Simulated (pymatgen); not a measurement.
# Which structure gives this powder pattern?

A compound of silicon and carbon in the ratio 1 : 1, with a density of 3.22 g/cm³, gives this powder pattern with Cu Kα radiation (1.5418 Å). What is its structure?

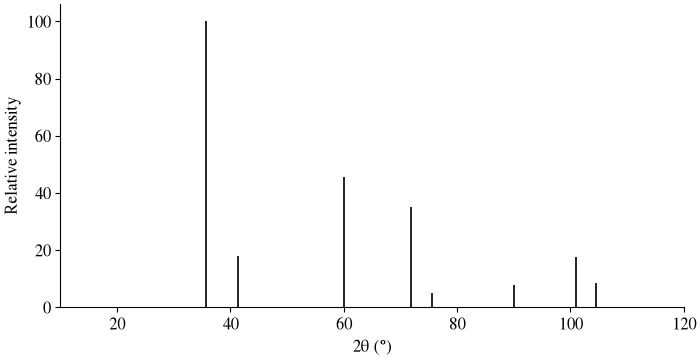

## Solution

1. With Cu Kα radiation (1.5418 Å) the first seven lines stand at 2θ = 35.68°, 41.44°, 60.05°, 71.85°, 75.58°, 90.08° and 100.90°. Their sin² θ stand to each other as 3, 4, 8, 11, 12, 16 and 19, sums of three squares. Only lines with all indices odd or all even occur, so the lattice is face-centred cubic, with a = 4.358 Å.
2. A formula unit weighs 40.1 g/mol. With the density of 3.22 g/cm³ the cell holds ρa³N_A/M = 4.00 of them, so four.
3. Four silicon atoms on a face-centred lattice leave two likely places for the four carbon atoms: halfway along the edges (rock salt) or at a quarter of the cell's diagonals (zinc blende). In rock salt the two kinds scatter in phase for (200) and in opposite phase for (111); in zinc blende it is (200) that they weaken. Counting electrons, (200) should have about 3.4 times the intensity of (111) in rock salt and 0.15 times in zinc blende. The pattern shows 0.18, so it is zinc blende.

SiC has the zinc blende structure, space group F4̄3m, a = 4.358 Å. Each atom has four neighbours of the other kind at √3a/4 = 1.89 Å. (The pattern is a simulation.)

Measured cost: 1.1 s on 1 thread of AMD EPYC 9R45 (Zen 5), shared host (pymatgen, X-ray powder pattern, SiC).
